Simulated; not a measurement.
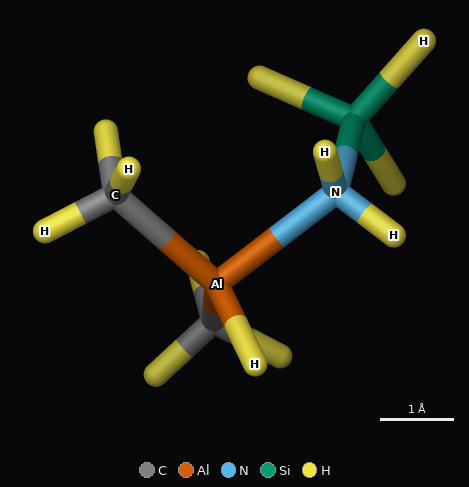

**Figure 1.** The structure (stick view, seen at a tilt). Sticks mark near contacts. Bond lengths as drawn: Al–C 1.98 Å, Al–H 1.61 Å, Al–N 2.09 Å, C–H 1.10 Å, H–N 1.02 Å, H–Si 1.48 to 1.49 Å and N–Si 1.78 Å.

# Single-point calculation, with input and output: C2H12AlNSi

The run: single-point calculation of C2H12AlNSi, SMILES [CH3][AlH-]([CH3])[NH2+][SiH3]. Method and program: RKS PBE/cc-pVTZ-DK.

The geometry comes from this level: PBE0-D4/def2-TZVP. Figures and captions count atoms from 1; the log counts them from 0 in places.

The input
```yaml
crystal:
  periodic: [false, false, false]
  atoms:
    - {symbol: C, position_ang: [-0.199208, 1.517355, 1.623665]}
    - {symbol: Al, position_ang: [0.957234, 0.260850, 0.627886]}
    - {symbol: C, position_ang: [0.661613, -1.677073, 0.895597]}
    - {symbol: N, position_ang: [0.237682, 0.573231, -1.313737]}
    - {symbol: Si, position_ang: [-1.174048, -0.425333, -1.751331]}
    - {symbol: H, position_ang: [-0.077746, 2.557538, 1.299483]}
    - {symbol: H, position_ang: [-1.264275, 1.270358, 1.544816]}
    - {symbol: H, position_ang: [0.040932, 1.501934, 2.692541]}
    - {symbol: H, position_ang: [2.479563, 0.717788, 0.362027]}
    - {symbol: H, position_ang: [1.164795, -2.301709, 0.149693]}
    - {symbol: H, position_ang: [1.079957, -1.965664, 1.867227]}
    - {symbol: H, position_ang: [-0.392500, -1.974807, 0.919743]}
    - {symbol: H, position_ang: [1.031634, 0.413865, -1.927519]}
    - {symbol: H, position_ang: [0.040095, 1.569753, -1.347261]}
    - {symbol: H, position_ang: [-1.803407, 0.114600, -2.984020]}
    - {symbol: H, position_ang: [-2.129263, -0.359843, -0.626506]}
    - {symbol: H, position_ang: [-0.671856, -1.793245, -1.992103]}
basis:
  gaussian: {orbitals: cc-pVTZ-DK}
hamiltonian: {xc: {name: PBE}}
output: {forces: true}
```

Hardware: 4 threads of Arm Neoverse V2, 23 GiB of memory available, shared host.

Launch command:
```bash
dft run in.yaml --threads 4 --pin off --events-out ev --progress --plain --max-ram 11315MiB
```

The program's output
```
Functional definition: PBE
  name "PBE"
  cite "Perdew, Burke & Ernzerhof, Phys. Rev. Lett. 77, 3865 (1996) doi:10.1103/PhysRevLett.77.3865"
  parent pbe
  parameter kappa = 0.804
  parameter beta = 0.06672455060314922
  exchange = pbe_x(kappa = kappa, mu = beta*pi^2/3)
  correlation = pbe_c(beta = beta)
1767 factors; their error is unknown
mean field evaluation 1: about -18230.3072 eV, gradient 1.1e2 eV
mean field evaluation 2: about -18151.2714 eV, gradient 1.7e2 eV
mean field evaluation 4: about -18254.1873 eV, gradient 1.0e1 eV
mean field evaluation 8: about -18254.4610 eV, gradient 4.0e-1 eV
mean field evaluation 16: about -18254.4114 eV, gradient 5.2e-3 eV
mean field -18254.41138278 eV, -670.8372450326 hartree, gradient 5.8e-5 eV, S^2 0.000000; 0 other end points of the search recorded, 0 dependent functions left out
the calculation of the forces begins
reference -18254.41144052 eV, -670.8372471545 hartree; 29, 29 occupied and 297, 297 virtual orbitals, 1767 factors
Total energy: -18254.41144052 eV, -670.8372471545 hartree
Relativity: scalar
Atom 0 at    -0.199208     1.517355     1.623665 Å, force     0.014972     0.001894    -0.018321 eV/Å
Atom 1 at     0.957234     0.260850     0.627886 Å, force     0.098090    -0.001083     0.095765 eV/Å
Atom 2 at     0.661613    -1.677073     0.895597 Å, force     0.011771     0.012873    -0.009561 eV/Å
Atom 3 at     0.237682     0.573231    -1.313737 Å, force     0.130345     0.016867     0.162044 eV/Å
Atom 4 at    -1.174048    -0.425333    -1.751331 Å, force    -0.238668    -0.145508    -0.117159 eV/Å
Atom 5 at    -0.077746     2.557538     1.299483 Å, force     0.012602     0.197072    -0.045511 eV/Å
Atom 6 at    -1.264275     1.270358     1.544816 Å, force    -0.197690    -0.032130     0.000995 eV/Å
Atom 7 at     0.040932     1.501934     2.692541 Å, force     0.037641     0.005835     0.199744 eV/Å
Atom 8 at     2.479563     0.717788     0.362027 Å, force     0.132212     0.040645    -0.030996 eV/Å
Atom 9 at     1.164795    -2.301709     0.149693 Å, force     0.089862    -0.131033    -0.125735 eV/Å
Atom 10 at     1.079957    -1.965664     1.867227 Å, force     0.075298    -0.065787     0.177812 eV/Å
Atom 11 at    -0.392500    -1.974807     0.919743 Å, force    -0.185808    -0.069815     0.011852 eV/Å
Atom 12 at     1.031634     0.413865    -1.927519 Å, force     0.245467    -0.026903    -0.205101 eV/Å
Atom 13 at     0.040095     1.569753    -1.347261 Å, force    -0.051932     0.315860    -0.036060 eV/Å
Atom 14 at    -1.803407     0.114600    -2.984020 Å, force    -0.099886     0.063437    -0.174156 eV/Å
Atom 15 at    -2.129263    -0.359843    -0.626506 Å, force    -0.134882     0.004835     0.149975 eV/Å
Atom 16 at    -0.671856    -1.793245    -1.992103 Å, force     0.060607    -0.187059    -0.035587 eV/Å
Dipole moment:    -0.395097     0.095150    -0.820876 e Å
```

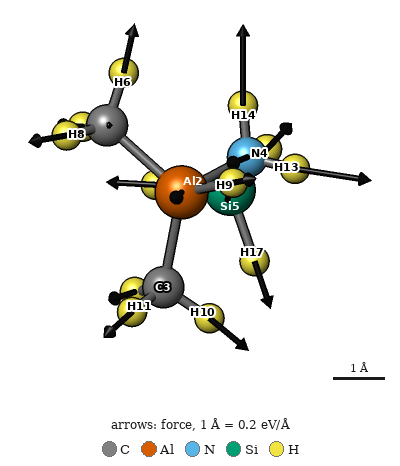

**Figure 2.** Forces on the atoms as black arrows (ball-and-stick view, seen at a tilt; atoms are numbered from 1 in the order of the input); the smallest are left out. The largest act on H13, H14 (0.32 eV/Å); Si5 (0.30 eV/Å); H15 (0.21 eV/Å); N4 (0.21 eV/Å), among others. The geometry is not a stationary point of this energy.

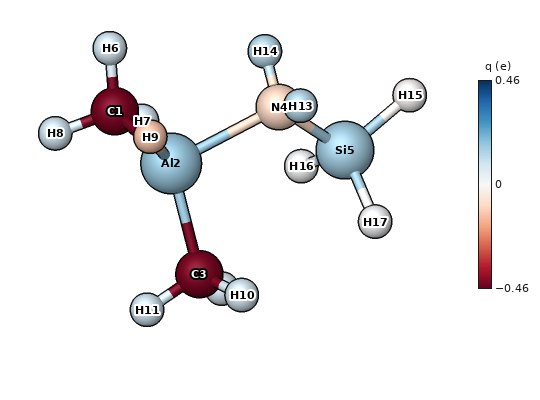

**Figure 3.** Mulliken charges, as the colour of each atom (ball-and-stick view, seen at a tilt; atoms are numbered from 1 in the order of the input; Mulliken charges depend strongly on the basis). By element: C −0.44 to −0.43, Al +0.17, N −0.09, Si +0.16 and H −0.13 to +0.13 e.

Summary

```csv
quantity,value
outcome,converged
total energy,−18254.4114 eV
SCF solution under orbital rotations,stable
largest force (length of the vector),0.322 eV/Å
dipole moment,4.40 D
wall time,5.5 s (CPU time 18 s)
peak memory,0.73 GiB
```
